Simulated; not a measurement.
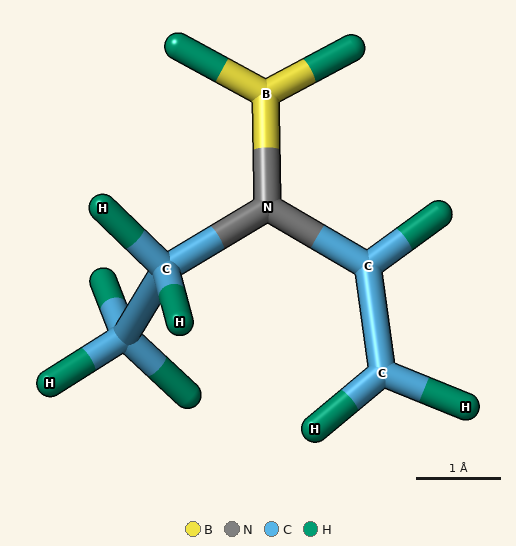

**Figure 1.** The starting structure (stick view, seen at a tilt). Bond lengths as drawn: B–H 1.20 Å, B–N 1.40 Å, C–C 1.33 to 1.52 Å, C–H 1.08 to 1.09 Å and C–N 1.40 to 1.46 Å.

**Molecular dynamics, with input and output: C$_{4}$H$_{10}$BN (part 1 of 3)**

The run: molecular dynamics of C$_{4}$H$_{10}$BN, SMILES BN(C=C)CC. Method and program: RKS r2SCAN-rvv10/6-31G*.

The geometry comes from this level: PBE0-D4/def2-TZVP.

Input
```yaml
crystal:
  periodic: [false, false, false]
  atoms:
    - {symbol: B, position_ang: [-0.063369, 0.287608, -2.078928]}
    - {symbol: N, position_ang: [0.036698, -0.167416, -0.759986]}
    - {symbol: C, position_ang: [-0.754089, -1.224652, -0.306196]}
    - {symbol: C, position_ang: [-0.751502, -1.774191, 0.905425]}
    - {symbol: C, position_ang: [0.952871, 0.450977, 0.191182]}
    - {symbol: C, position_ang: [0.263647, 1.427561, 1.127432]}
    - {symbol: H, position_ang: [-0.849181, -0.236929, -2.811310]}
    - {symbol: H, position_ang: [0.641174, 1.185884, -2.433760]}
    - {symbol: H, position_ang: [-1.419135, -1.604249, -1.073929]}
    - {symbol: H, position_ang: [-1.413008, -2.605134, 1.107878]}
    - {symbol: H, position_ang: [-0.118488, -1.437151, 1.715446]}
    - {symbol: H, position_ang: [1.717519, 0.969566, -0.387406]}
    - {symbol: H, position_ang: [1.457641, -0.338000, 0.756875]}
    - {symbol: H, position_ang: [0.980080, 1.832169, 1.846014]}
    - {symbol: H, position_ang: [-0.544570, 0.950524, 1.683217]}
    - {symbol: H, position_ang: [-0.159286, 2.260834, 0.562346]}
basis:
  gaussian: {orbitals: "6-31G*"}
hamiltonian: {xc: {name: r2SCAN}, dispersion: rvv10}
md: {timestep: 0.5 fs, n_steps: 50, ensemble: nvt_nose_hoover, temperature: 1500, initial_velocities: maxwell_boltzmann, seed: 588}
```

Machine: 4 threads of Arm Neoverse V1, 23 GiB of memory available, shared host.

Launch command:
```bash
dft run in.yaml --threads 4 --pin off --events-out ev --progress --plain --max-ram 11315MiB
```

Output
```
Functional definition: r2SCAN+rVV10
  name "r2SCAN+rVV10"
  cite "Furness, Kaplan, Ning, Perdew & Sun, J. Phys. Chem. Lett. 11, 8208 (2020) doi:10.1021/acs.jpclett.0c02405"
  cite "Furness, Kaplan, Ning, Perdew & Sun, J. Phys. Chem. Lett. 11, 9248 (2020) doi:10.1021/acs.jpclett.0c03077"
  cite "Vydrov & Van Voorhis, J. Chem. Phys. 133, 244103 (2010) doi:10.1063/1.3521275"
  cite "Sabatini, Gorni & de Gironcoli, Phys. Rev. B 87, 041108(R) (2013) doi:10.1103/PhysRevB.87.041108"
  cite "Ning et al., Phys. Rev. B 106, 075422 (2022) doi:10.1103/PhysRevB.106.075422"
  parent "r2scan"
  parameter k0 = 0.174
  parameter k1 = 0.065
  parameter a1 = 4.9479
  exchange = r2scan_x(k0 = k0, k1 = k1, a1 = a1)
  correlation = r2scan_c + rvv10(11.95, 0.0093)
1429 factors; their error is unknown
mean field evaluation 1: about -6463.0272 eV, gradient 5.9e1 eV
mean field evaluation 2: about -6454.4769 eV, gradient 8.2e1 eV
mean field evaluation 4: about -6471.4710 eV, gradient 4.0e0 eV
mean field evaluation 8: about -6471.5123 eV, gradient 2.8e-1 eV
mean field evaluation 16: about -6471.4007 eV, gradient 5.3e-4 eV
mean field -6471.40069149 eV, -237.8195889393 hartree, gradient 6.0e-5 eV, S^2 0.000000; 0 other end points of the search recorded, 0 dependent functions left out
the calculation of the forces begins
reference -6471.40069951 eV, -237.8195892340 hartree; 23, 23 occupied and 87, 87 virtual orbitals, 1429 factors
md step     0: t =     0.00 fs  T =  1500.0 K  F+E_penalty+E_count = -6471.40069149 eV  E_kin = 2.714460 eV  conserved = -6468.68623151 eV  (30 SCF iters)
these checks for a lower state are left out or cut short: starts, cluster_reference, orbital_swaps, neighbouring_geometries, increment
1429 factors; their error is unknown
mean field -6471.29262147 eV, -237.8156174392 hartree, gradient 1.2e-5 eV, S^2 0.000000; 0 other end points of the search recorded, 0 dependent functions left out
the calculation of the forces begins
reference -6471.29262945 eV, -237.8156177326 hartree; 23, 23 occupied and 87, 87 virtual orbitals, 1429 factors
md step     1: t =     0.50 fs  T =  1441.0 K  F+E_penalty+E_count = -6471.29262147 eV  E_kin = 2.607649 eV  conserved = -6468.68497307 eV  (32 SCF iters)
[... from here on the SCF iterations and repeated set-up lines of each step are left out, up to the last step ...]
md step     2: t =     1.00 fs  T =  1290.2 K  F+E_penalty+E_count = -6471.01459416 eV  E_kin = 2.334776 eV  conserved = -6468.67982552 eV  (32 SCF iters)
md step     3: t =     1.50 fs  T =  1092.5 K  F+E_penalty+E_count = -6470.64947213 eV  E_kin = 1.977118 eV  conserved = -6468.67238147 eV  (32 SCF iters)
md step     4: t =     2.00 fs  T =   909.9 K  F+E_penalty+E_count = -6470.31273534 eV  E_kin = 1.646559 eV  conserved = -6468.66624575 eV  (32 SCF iters)
md step     5: t =     2.50 fs  T =   792.3 K  F+E_penalty+E_count = -6470.09829606 eV  E_kin = 1.433719 eV  conserved = -6468.66471138 eV  (32 SCF iters)
md step     6: t =     3.00 fs  T =   753.3 K  F+E_penalty+E_count = -6470.03074006 eV  E_kin = 1.363213 eV  conserved = -6468.66775380 eV  (32 SCF iters)
md step     7: t =     3.50 fs  T =   769.7 K  F+E_penalty+E_count = -6470.06487548 eV  E_kin = 1.392834 eV  conserved = -6468.67239308 eV  (33 SCF iters)
md step     8: t =     4.00 fs  T =   802.8 K  F+E_penalty+E_count = -6470.12804970 eV  E_kin = 1.452778 eV  conserved = -6468.67578653 eV  (32 SCF iters)
md step     9: t =     4.50 fs  T =   821.6 K  F+E_penalty+E_count = -6470.16303275 eV  E_kin = 1.486713 eV  conserved = -6468.67703796 eV  (32 SCF iters)
md step    10: t =     5.00 fs  T =   811.4 K  F+E_penalty+E_count = -6470.14410025 eV  E_kin = 1.468332 eV  conserved = -6468.67672428 eV  (32 SCF iters)
md step    11: t =     5.50 fs  T =   771.6 K  F+E_penalty+E_count = -6470.07081594 eV  E_kin = 1.396305 eV  conserved = -6468.67573121 eV  (32 SCF iters)
md step    12: t =     6.00 fs  T =   708.8 K  F+E_penalty+E_count = -6469.95568693 eV  E_kin = 1.282607 eV  conserved = -6468.67457885 eV  (32 SCF iters)
md step    13: t =     6.50 fs  T =   632.6 K  F+E_penalty+E_count = -6469.81631908 eV  E_kin = 1.144834 eV  conserved = -6468.67326915 eV  (32 SCF iters)
md step    14: t =     7.00 fs  T =   555.4 K  F+E_penalty+E_count = -6469.67463617 eV  E_kin = 1.005138 eV  conserved = -6468.67156571 eV  (32 SCF iters)
md step    15: t =     7.50 fs  T =   493.0 K  F+E_penalty+E_count = -6469.55923549 eV  E_kin = 0.892074 eV  conserved = -6468.66950873 eV  (32 SCF iters)
md step    16: t =     8.00 fs  T =   463.3 K  F+E_penalty+E_count = -6469.50349119 eV  E_kin = 0.838328 eV  conserved = -6468.66779439 eV  (32 SCF iters)
md step    17: t =     8.50 fs  T =   480.7 K  F+E_penalty+E_count = -6469.53450730 eV  E_kin = 0.869979 eV  conserved = -6468.66747024 eV  (32 SCF iters)
md step    18: t =     9.00 fs  T =   548.1 K  F+E_penalty+E_count = -6469.65769528 eV  E_kin = 0.991951 eV  conserved = -6468.66905722 eV  (52 SCF iters)
md step    19: t =     9.50 fs  T =   652.6 K  F+E_penalty+E_count = -6469.84933329 eV  E_kin = 1.181033 eV  conserved = -6468.67208026 eV  (33 SCF iters)
md step    20: t =    10.00 fs  T =   769.3 K  F+E_penalty+E_count = -6470.06345133 eV  E_kin = 1.392239 eV  conserved = -6468.67558197 eV  (33 SCF iters)
md step    21: t =    10.50 fs  T =   869.3 K  F+E_penalty+E_count = -6470.24657922 eV  E_kin = 1.573033 eV  conserved = -6468.67863152 eV  (32 SCF iters)
md step    22: t =    11.00 fs  T =   927.6 K  F+E_penalty+E_count = -6470.35298145 eV  E_kin = 1.678610 eV  conserved = -6468.68027632 eV  (33 SCF iters)
md step    23: t =    11.50 fs  T =   932.3 K  F+E_penalty+E_count = -6470.35986520 eV  E_kin = 1.687068 eV  conserved = -6468.67958260 eV  (32 SCF iters)
md step    24: t =    12.00 fs  T =   890.6 K  F+E_penalty+E_count = -6470.28045047 eV  E_kin = 1.611634 eV  conserved = -6468.67649739 eV  (32 SCF iters)
md step    25: t =    12.50 fs  T =   828.3 K  F+E_penalty+E_count = -6470.16295583 eV  E_kin = 1.498879 eV  conserved = -6468.67263414 eV  (32 SCF iters)
md step    26: t =    13.00 fs  T =   776.4 K  F+E_penalty+E_count = -6470.06597658 eV  E_kin = 1.404996 eV  conserved = -6468.67038839 eV  (32 SCF iters)
md step    27: t =    13.50 fs  T =   753.4 K  F+E_penalty+E_count = -6470.02386037 eV  E_kin = 1.363353 eV  conserved = -6468.67076019 eV  (32 SCF iters)
md step    28: t =    14.00 fs  T =   757.3 K  F+E_penalty+E_count = -6470.03201185 eV  E_kin = 1.370523 eV  conserved = -6468.67261059 eV  (32 SCF iters)
md step    29: t =    14.50 fs  T =   773.6 K  F+E_penalty+E_count = -6470.06220518 eV  E_kin = 1.399965 eV  conserved = -6468.67427840 eV  (32 SCF iters)
md step    30: t =    15.00 fs  T =   787.2 K  F+E_penalty+E_count = -6470.08659970 eV  E_kin = 1.424496 eV  conserved = -6468.67511001 eV  (32 SCF iters)
md step    31: t =    15.50 fs  T =   788.7 K  F+E_penalty+E_count = -6470.08867209 eV  E_kin = 1.427295 eV  conserved = -6468.67539541 eV  (32 SCF iters)
md step    32: t =    16.00 fs  T =   773.8 K  F+E_penalty+E_count = -6470.06071245 eV  E_kin = 1.400284 eV  conserved = -6468.67548488 eV  (32 SCF iters)
md step    33: t =    16.50 fs  T =   740.7 K  F+E_penalty+E_count = -6469.99954643 eV  E_kin = 1.340320 eV  conserved = -6468.67532272 eV  (32 SCF iters)
md step    34: t =    17.00 fs  T =   690.7 K  F+E_penalty+E_count = -6469.90745395 eV  E_kin = 1.249994 eV  conserved = -6468.67457276 eV  (32 SCF iters)
md step    35: t =    17.50 fs  T =   631.0 K  F+E_penalty+E_count = -6469.79682727 eV  E_kin = 1.141926 eV  conserved = -6468.67298565 eV  (32 SCF iters)
md step    36: t =    18.00 fs  T =   575.6 K  F+E_penalty+E_count = -6469.69331505 eV  E_kin = 1.041599 eV  conserved = -6468.67071980 eV  (31 SCF iters)
md step    37: t =    18.50 fs  T =   543.7 K  F+E_penalty+E_count = -6469.63258039 eV  E_kin = 0.983936 eV  conserved = -6468.66853271 eV  (31 SCF iters)
md step    38: t =    19.00 fs  T =   553.3 K  F+E_penalty+E_count = -6469.64811050 eV  E_kin = 1.001265 eV  conserved = -6468.66763349 eV  (31 SCF iters)
md step    39: t =    19.50 fs  T =   611.0 K  F+E_penalty+E_count = -6469.75286833 eV  E_kin = 1.105643 eV  conserved = -6468.66900217 eV  (31 SCF iters)
md step    40: t =    20.00 fs  T =   704.9 K  F+E_penalty+E_count = -6469.92513829 eV  E_kin = 1.275527 eV  conserved = -6468.67254160 eV  (31 SCF iters)
md step    41: t =    20.50 fs  T =   805.6 K  F+E_penalty+E_count = -6470.11055716 eV  E_kin = 1.457912 eV  conserved = -6468.67693743 eV  (31 SCF iters)
md step    42: t =    21.00 fs  T =   877.3 K  F+E_penalty+E_count = -6470.24219217 eV  E_kin = 1.587662 eV  conserved = -6468.68037664 eV  (31 SCF iters)
md step    43: t =    21.50 fs  T =   892.2 K  F+E_penalty+E_count = -6470.26841065 eV  E_kin = 1.614598 eV  conserved = -6468.68132782 eV  (31 SCF iters)
md step    44: t =    22.00 fs  T =   843.7 K  F+E_penalty+E_count = -6470.17656361 eV  E_kin = 1.526721 eV  conserved = -6468.67902735 eV  (31 SCF iters)
md step    45: t =    22.50 fs  T =   751.8 K  F+E_penalty+E_count = -6470.00388165 eV  E_kin = 1.360540 eV  conserved = -6468.67409506 eV  (31 SCF iters)
md step    46: t =    23.00 fs  T =   657.5 K  F+E_penalty+E_count = -6469.82660774 eV  E_kin = 1.189906 eV  conserved = -6468.66887383 eV  (33 SCF iters)
md step    47: t =    23.50 fs  T =   603.1 K  F+E_penalty+E_count = -6469.72413454 eV  E_kin = 1.091308 eV  conserved = -6468.66630029 eV  (31 SCF iters)
md step    48: t =    24.00 fs  T =   609.5 K  F+E_penalty+E_count = -6469.73579917 eV  E_kin = 1.102942 eV  conserved = -6468.66761703 eV  (32 SCF iters)
md step    49: t =    24.50 fs  T =   666.9 K  F+E_penalty+E_count = -6469.84219821 eV  E_kin = 1.206776 eV  conserved = -6468.67157188 eV  (31 SCF iters)
these checks for a lower state are left out or cut short: starts, cluster_reference, orbital_swaps, neighbouring_geometries, increment
1429 factors; their error is unknown
mean field -6469.98260631 eV, -237.7674752701 hartree, gradient 1.6e-5 eV, S^2 0.000000; 0 other end points of the search recorded, 0 dependent functions left out
the calculation of the forces begins
reference -6469.98261439 eV, -237.7674755672 hartree; 23, 23 occupied and 87, 87 virtual orbitals, 1429 factors
1429 factors; their error is unknown
mean field evaluation 416: about -6469.9826 eV, gradient 1.0e-2 eV
mean field -6469.98260631 eV, -237.7674752701 hartree, gradient 1.6e-5 eV, S^2 0.000000; 1 other end points of the search recorded, 0 dependent functions left out
the calculation of the forces begins
reference -6469.98261439 eV, -237.7674755672 hartree; 23, 23 occupied and 87, 87 virtual orbitals, 1429 factors
md step    50: t =    25.00 fs  T =   743.0 K  F+E_penalty+E_count = -6469.98260631 eV  E_kin = 1.344479 eV  conserved = -6468.67584940 eV  (49 SCF iters)
```

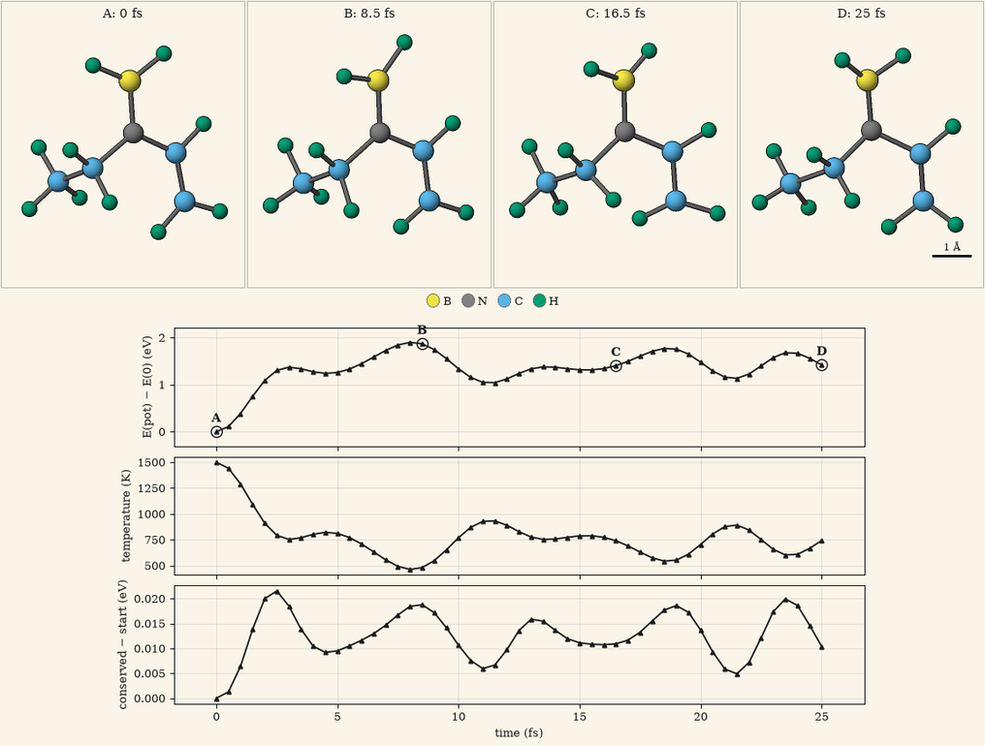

**Figure 2.** Frames of the molecular dynamics (ball-and-stick, seen at a tilt) above the curves, on which the letters mark them. The trajectory kept here has 51 frames over 25 fs. The temperature starts at 1500 K, ranges from 463 to 1500 K and averages 721 K over the second half. The potential energy ends 1.418 eV above its first value. The conserved quantity stays within 0.022 eV. After an unweighted best fit of the last frame on the first, the root-mean-square displacement is 0.29 Å, and H11 has moved furthest (0.49 Å).

```
Total energy: -6469.98261439 eV, -237.7674755672 hartree
Atom 0 at    -0.011387     0.322119    -2.101920 Å, force    -2.824443    -2.333087    -0.328364 eV/Å
Atom 1 at    -0.108523    -0.095446    -0.767326 Å, force     1.160806    -1.131741     0.923643 eV/Å
Atom 2 at    -0.683392    -1.390752    -0.374387 Å, force    -0.732555     1.702463    -2.053042 eV/Å
Atom 3 at    -0.795775    -1.758634     0.889145 Å, force     1.458999     1.262737     2.521128 eV/Å
Atom 4 at     0.887937     0.384427     0.194207 Å, force    -1.667762     3.326030     0.845569 eV/Å
Atom 5 at     0.360065     1.550859     1.220733 Å, force    -1.073067    -3.376438     0.398149 eV/Å
Atom 6 at    -0.897758    -0.228555    -2.743427 Å, force     0.363714     0.255043    -0.179274 eV/Å
Atom 7 at     0.743775     0.932647    -2.695634 Å, force     1.276245     1.357270    -0.035753 eV/Å
Atom 8 at    -1.121776    -1.958067    -1.237622 Å, force     0.691738     0.427846     0.828767 eV/Å
Atom 9 at    -0.872907    -2.744106     1.254075 Å, force    -0.971640    -1.446318    -0.228787 eV/Å
Atom 10 at    -0.442071    -1.119711     1.767653 Å, force    -0.416103    -0.458032    -1.494200 eV/Å
Atom 11 at     1.746561     0.785152    -0.304707 Å, force     0.420170     0.591294    -0.831521 eV/Å
Atom 12 at     1.267461    -0.402684     0.746596 Å, force     0.603214    -1.903941     1.418821 eV/Å
Atom 13 at     1.218886     2.017238     1.673983 Å, force     0.443492    -0.087455     0.763631 eV/Å
Atom 14 at    -0.442179     1.111632     2.002347 Å, force     2.046293     0.972979    -1.506680 eV/Å
Atom 15 at    -0.136770     2.331405     0.709411 Å, force    -0.779100     0.841349    -1.042088 eV/Å
Dipole moment:     0.205611    -0.045088     0.277564 e Å
```

Trajectory as extended XYZ (Å, eV, eV/Å), 29 of the 51 frames kept, from step=0 to step=50
```
16
Properties=species:S:1:pos:R:3:forces:R:3 step=0 time_fs=0.0 energy=-6471.40069 temperature=1500.0
B    -0.0634    0.2876   -2.0789   -0.0088   0.1198  -0.2818
N     0.0367   -0.1674   -0.7600   -0.0012   0.0223  -0.1240
C    -0.7541   -1.2247   -0.3062   -0.1442  -0.0056  -0.2754
C    -0.7515   -1.7742    0.9054    0.0088  -0.1750   0.4225
C     0.9529    0.4510    0.1912    0.2116   0.0405   0.1030
C     0.2636    1.4276    1.1274   -0.0620   0.0546   0.0636
H    -0.8492   -0.2369   -2.8113   -0.0569  -0.0391  -0.0396
H     0.6412    1.1859   -2.4338    0.0499   0.0629  -0.0119
H    -1.4191   -1.6042   -1.0739   -0.0817  -0.0345  -0.1184
H    -1.4130   -2.6051    1.1079   -0.0876  -0.1208   0.0435
H    -0.1185   -1.4372    1.7154    0.0840   0.0375   0.1377
H     1.7175    0.9696   -0.3874    0.1006   0.0681  -0.0758
H     1.4576   -0.3380    0.7569    0.0679  -0.1255   0.0728
H     0.9801    1.8322    1.8460    0.1071   0.0566   0.1006
H    -0.5446    0.9505    1.6832   -0.1215  -0.0750   0.0730
H    -0.1593    2.2608    0.5623   -0.0660   0.1132  -0.0897
```

The run behind this (16 atoms in its input) took 4.1 min of wall time on 4 threads of Arm Neoverse V1. The machine was shared with other jobs. The program was a development build.
